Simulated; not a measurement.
**Single-point calculation, with input and output: CH$_{4}$OS$_{3}$**

CH$_{4}$OS$_{3}$, multiplicity 3, computed with UKS wB97M-V/aug-cc-pVDZ.

Some settings of this run were made unusual or wrong on purpose. The geometry comes from this level: PBE0-D4/def2-TZVP. Figures and captions count atoms from 1; the log counts them from 0 in places.

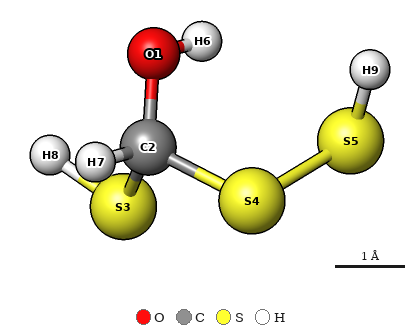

Figure 1. The structure as given in the input (ball-and-stick view, seen at a tilt; atoms are numbered from 1 in the order of the input). Bond lengths as drawn: C–H 1.09 Å, C–O 1.37 Å, C–S 1.82 to 1.84 Å, H–O 0.97 Å, H–S 1.35 Å and S–S 2.03 Å.

Input file:
```yaml
crystal:
  periodic: [false, false, false]
  atoms:
    - {symbol: O, position_ang: [0.804133, 0.217217, 0.981455]}
    - {symbol: C, position_ang: [0.632200, -0.425244, -0.218567]}
    - {symbol: S, position_ang: [-0.430305, -1.898907, -0.116068]}
    - {symbol: S, position_ang: [-0.067453, 0.638729, -1.551671]}
    - {symbol: S, position_ang: [-1.630193, 1.496380, -0.571092]}
    - {symbol: H, position_ang: [-0.075834, 0.473952, 1.294905]}
    - {symbol: H, position_ang: [1.619792, -0.697422, -0.594784]}
    - {symbol: H, position_ang: [0.239789, -2.463641, 0.905637]}
    - {symbol: H, position_ang: [-1.003628, 2.612636, -0.147014]}
basis:
  gaussian: {orbitals: aug-cc-pVDZ, final_grid: {core_spheres: 1, valence_spheres: 1, degree: 3}}
magnetization: {spin_polarized: true, initial_magnetization: 2}
hamiltonian: {xc: {name: wB97M-V}}
output: {forces: true}
```

Hardware: 4 threads of Arm Neoverse V2, 23 GiB of memory available, shared host.

Command:
```bash
dft run in.yaml --threads 4 --pin off --events-out ev --progress --plain --max-ram 10444MiB
```

Output:
```
Functional definition: wB97M-V
  name "wB97M-V"
  cite "Mardirossian & Head-Gordon, J. Chem. Phys. 144, 214110 (2016) doi:10.1063/1.4952647"
  cite "Becke, J. Chem. Phys. 107, 8554 (1997) doi:10.1063/1.475007"
  cite "Vydrov & Van Voorhis, J. Chem. Phys. 133, 244103 (2010) doi:10.1063/1.3521275"
  # Of w^i u^j: cxij and so on, Table III.
  parameter omega = 0.3/bohr
  parameter cx = 0.15
  parameter cx01 = 1.007
  parameter cx10 = 0.259
  parameter css00 = 0.443
  parameter css04 = -1.437
  parameter css10 = -4.535
  parameter css20 = -3.390
  parameter css43 = 4.278
  parameter cos00 = 1.000
  parameter cos10 = 1.358
  parameter cos20 = 2.924
  parameter cos21 = -8.812
  parameter cos60 = -1.390
  parameter cos61 = 9.142
  parameter b = 6.0
  parameter c = 0.01
  gx(w, u) = 1 - cx + cx01*u + cx10*w
  gss(w, u) = css00 + css04*u^4 + css10*w + css20*w^2 + css43*w^4*u^3
  gos(w, u) = cos00 + cos10*w + (cos20 + cos21*u)*w^2 + (cos60 + cos61*u)*w^6
  exchange = spin_sum(e_x_unif_sr(omega)*gx(b97_w, b97_u_x)) + cx*exact_x_sr(omega) + exact_x_lr(omega)
  correlation = spin_sum(e_c_pw_mod_same_spin*gss(b97_w, b97_u_same))
      + integral(e_c_pw_mod_opposite_spin*gos(b97_w_opposite, b97_u_opposite)) + vv10(b, c)
1634 factors; integrals over basis functions are off by at most 9.4e-4 eV
589 factors; integrals over basis functions are off by at most 1.2e-5 eV
mean field evaluation 1: about -35644.8894 eV, gradient 2.9e1 eV
mean field evaluation 2: about -35644.2651 eV, gradient 3.5e1 eV
mean field evaluation 4: about -35648.7418 eV, gradient 1.4e0 eV
mean field evaluation 8: about -35632.0960 eV, gradient 3.6e0 eV
mean field evaluation 16: about -35632.2157 eV, gradient 4.2e-2 eV
mean field evaluation 32: about -35632.2161 eV, gradient 5.8e-5 eV
mean field -35632.21612879 eV, -1309.4597903496 hartree, gradient 2.6e-6 eV, S^2 2.006034; 4 other end points of the search recorded, 0 dependent functions left out
the calculation of the forces begins
reference -35632.21623054 eV, -1309.4597940888 hartree; 34, 32 occupied and 129, 131 virtual orbitals, 1634 factors
Total energy: -35632.21623054 eV, -1309.4597940888 hartree
Atom 0 at     0.804133     0.217217     0.981455 Å, force    -6.714503    -1.613610    -4.626293 eV/Å
Atom 1 at     0.632200    -0.425244    -0.218567 Å, force    -0.546801     0.902172     1.548306 eV/Å
Atom 2 at    -0.430305    -1.898907    -0.116068 Å, force     0.310285     6.292934    -0.663073 eV/Å
Atom 3 at    -0.067453     0.638729    -1.551671 Å, force     5.920903    -4.828248     2.121005 eV/Å
Atom 4 at    -1.630193     1.496380    -0.571092 Å, force    -2.061406     0.252271     0.420050 eV/Å
Atom 5 at    -0.075834     0.473952     1.294905 Å, force     5.542215    -2.569397     0.449559 eV/Å
Atom 6 at     1.619792    -0.697422    -0.594784 Å, force    -4.196629     2.731091    -0.297733 eV/Å
Atom 7 at     0.239789    -2.463641     0.905637 Å, force     1.596352    -1.106533     1.151739 eV/Å
Atom 8 at    -1.003628     2.612636    -0.147014 Å, force     0.149584    -0.060680    -0.103561 eV/Å
Dipole moment:     0.274817    -0.168400     0.114718 e Å
```

What the run reported:

| quantity | value |
| --- | --- |
| outcome | converged |
| total energy | −35632.2162 eV |
| ⟨S²⟩ | 2.006 |
| SCF solution under orbital rotations | stable |
| largest force (length of the vector) | 8.312 eV/Å |
| dipole moment | 1.64 D |
| wall time | 43 s (CPU time 2.8 min) |
| peak memory | 0.9 GiB |

Diagnosis:

A setting was made wrong on purpose: grid. The run converged all the same; its numbers are those of the faulty input and shouldn't be used.
